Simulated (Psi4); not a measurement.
**M06-L/cc-pVTZ run of HF (hydrogen fluoride)**

Aim: the energy change on altering one bond length of HF (hydrogen fluoride) at M06-L/cc-pVTZ, from 2 runs. 

The results are computed with Psi4 1.11.

1 further run of the same task is left out (set aside as unsound or not needed).

**Experimental background.**

NIST CCCBDB quotes, for the gas: dipole moment 1.82 D.

How close the calculation comes is told below.

## 1. The system as given

The species is HF (2 atoms), meant as a singlet with charge 0. SMILES: `F`. The coordinates come from a PBE0-D4/def2-TZVP relaxation.

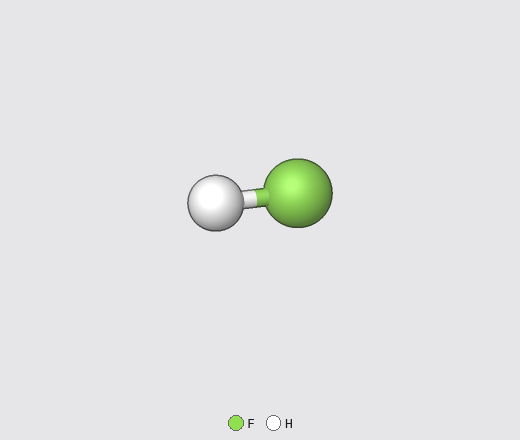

The structure, seen from a chosen angle (fluorine green, hydrogen white).

## 2. Energy and gradient at M06-L/cc-pVTZ

calc.inp reads:

```
memory 1600 mb

molecule geom {
  0 1
  F     -0.390000     0.144600    -0.196400
  H      0.390000    -0.144600     0.196400
  symmetry c1
}

set globals {
  basis                cc-pVTZ
  puream               true
  e_convergence        1e-09
  d_convergence        1e-08
  scf_type             pk
  dft_radial_points    99
  dft_spherical_points 590
}

e_tot, wfn = gradient('m06-l', return_wfn=True)
oeprop(wfn, 'LOWDIN_CHARGES', 'WIBERG_LOWDIN_INDICES', 'MAYER_INDICES')
```

On the command line:

```
$ psi4 calc.inp calc.out -n 1
```

calc.out:

```text
[...]
  Running in c1 symmetry.
[...]
  Nuclear repulsion =    5.176952311050555
[...]
  Multiplicity = 1
[...]
  Nalpha       = 5
  Nbeta        = 5
[...]
    Number of basis functions: 44
[...]
   @RKS iter   1:  -100.40573968246790   -1.85272e-01   9.84020e-03 ADIIS/DIIS
[...]
   @RKS iter   8:  -100.46073199133021   -1.93410e-11   3.26983e-09 DIIS
[...]
    Orbital Energies [Eh]
    ---------------------
    Doubly Occupied:
       1A    -24.486140     2A     -1.169703     3A     -0.501308
       4A     -0.355113     5A     -0.355113
[...]
  @RKS Final Energy:  -100.46073199133021
   => Energetics <=
    Nuclear Repulsion Energy =              5.1769523110505551
    One-Electron Energy =                -150.5791173140714250
    Two-Electron Energy =                  55.7702819718252911
    DFT Exchange-Correlation Energy =     -10.8288489601346072
    Empirical Dispersion Energy =           0.0000000000000000
    VV10 Nonlocal Energy =                  0.0000000000000000
    Total Energy =                       -100.4607319913302064
[...]
 Multipole Moments:
 ------------------------------------------------------------------------------------
     Multipole            Electronic (a.u.)      Nuclear  (a.u.)        Total (a.u.)
 ------------------------------------------------------------------------------------
 L = 1.  Multiply by 2.5417464519 to convert [e a0] to [Debye]
 Dipole X            :          0.0000000           -0.0000000            0.0000000
 Dipole Y            :          0.0000000            0.0000000            0.0000000
 Dipole Z            :         -0.1570501            0.8627082            0.7056581
 Magnitude           :                                                    0.7056581
[...]
  -Total Gradient:
     Atom            X                  Y                   Z
    ------   -----------------  -----------------  -----------------
       1        0.000000000000     0.000000000000    -0.002569162164
       2       -0.000000000000    -0.000000000000     0.002577996401
[...]
```

It took 4.8 s on 1 thread of Intel Xeon 6975P-C (Granite Rapids), shared host; peak memory 0.59 GiB.

## 3. The distorted shape, same level

job.inp reads:

```
memory 1.6 GB

molecule {
  F     -0.507038     0.187994    -0.255339
  H      0.390000    -0.144600     0.196400
  units angstrom
  symmetry c1
  no_reorient
  no_com
}

set basis cc-pVTZ
set reference rks
set puream true
set e_convergence 1e-09
set d_convergence 1e-08
set scf_type pk
set dft_radial_points 99
set dft_spherical_points 590

e, wfn = gradient("m06-l", return_wfn=True)
oeprop(wfn, "MULLIKEN_CHARGES", "DIPOLE", "LOWDIN_CHARGES")
print_variables()
```

On the command line:

```
$ psi4 job.inp job.out -n 1
```

job.out:

```text
[...]
  Running in c1 symmetry.
[...]
  Nuclear repulsion =    4.501507329650988
[...]
  Multiplicity = 1
[...]
  Nalpha       = 5
  Nbeta        = 5
[...]
    Number of basis functions: 44
[...]
   @RKS iter   1:  -100.38712270427627   -2.18620e-01   9.69003e-03 DIIS/ADIIS
[...]
   @RKS iter   9:  -100.44493488466941   -5.82645e-13   9.69574e-10 DIIS
[...]
    Orbital Energies [Eh]
    ---------------------
    Doubly Occupied:
       1A    -24.487485     2A     -1.132964     3A     -0.473338
       4A     -0.342996     5A     -0.342996
[...]
  @RKS Final Energy:  -100.44493488466941
   => Energetics <=
    Nuclear Repulsion Energy =              4.5015073296509875
    One-Electron Energy =                -149.4094655442622752
    Two-Electron Energy =                  55.2285904024241177
    DFT Exchange-Correlation Energy =     -10.7655670724822485
    Empirical Dispersion Energy =           0.0000000000000000
    VV10 Nonlocal Energy =                  0.0000000000000000
    Total Energy =                       -100.4449348846694079
[...]
  -Total Gradient:
     Atom            X                  Y                   Z
    ------   -----------------  -----------------  -----------------
       1       -0.085583460412     0.031731705270    -0.043098939870
       2        0.085580311996    -0.031730537935     0.043097354360
[...]
 Multipole Moments:
 ------------------------------------------------------------------------------------
     Multipole            Electronic (a.u.)      Nuclear  (a.u.)        Total (a.u.)
 ------------------------------------------------------------------------------------
 L = 1.  Multiply by 2.5417464519 to convert [e a0] to [Debye]
 Dipole X            :          8.5532536           -7.8864734            0.6667802
 Dipole Y            :         -3.1712817            2.9240602           -0.2472215
 Dipole Z            :          4.3073284           -3.9715448            0.3357836
 Magnitude           :                                                    0.7864254
[...]
  Mulliken Charges: (a.u.)
   Center  Symbol    Alpha    Beta     Spin     Total
       1     F     4.68194  4.68194  0.00000 -0.36388
       2     H     0.31806  0.31806  0.00000  0.36388
   Total alpha =  5.00000, Total beta =  5.00000, Total charge = -0.00000
  Lowdin Charges: (a.u.)
   Center  Symbol    Alpha    Beta     Spin     Total
       1     F     4.47789  4.47789  0.00000  0.04423
       2     H     0.52211  0.52211  0.00000 -0.04423
  Total alpha =  5.00000, Total beta =  5.00000, Total charge =  0.00000
[...]
```

It took 4.5 s on 1 thread of Intel Xeon 6975P-C (Granite Rapids), shared host; peak memory 0.59 GiB.

## 4. Summary of results

Level: M06-L/cc-pVTZ.

| quantity | value |
| --- | --- |
| first shape: total energy | -100.46073 Eh |
| first shape: dipole moment | 1.79 D |
| first shape: HOMO energy | -9.66 eV |
| first shape: LUMO energy | 0.80 eV |
| first shape: HOMO–LUMO gap | 10.46 eV |
| first shape: largest force on an atom | 0.133 eV/Å |
| distorted shape: total energy | -100.44493 Eh |
| distorted shape: dipole moment | 2.00 D |
| distorted shape: HOMO energy | -9.33 eV |
| distorted shape: LUMO energy | -0.46 eV |
| distorted shape: HOMO–LUMO gap | 8.88 eV |
| distorted shape: largest force on an atom | 5.191 eV/Å |
| energy change with the F1–H2 bond stretched from 0.920 to 1.058 Å | 0.430 eV |

In words: With the F1–H2 bond stretched from 0.920 to 1.058 Å the energy rises by 0.43 eV (41.5 kJ/mol). The first shape isn't relaxed at this level, so the change isn't measured from a minimum. Experiment gives 1.82 D for the dipole moment (NIST CCCBDB), so the computed value is 0.03 D (1.5 %) too low.
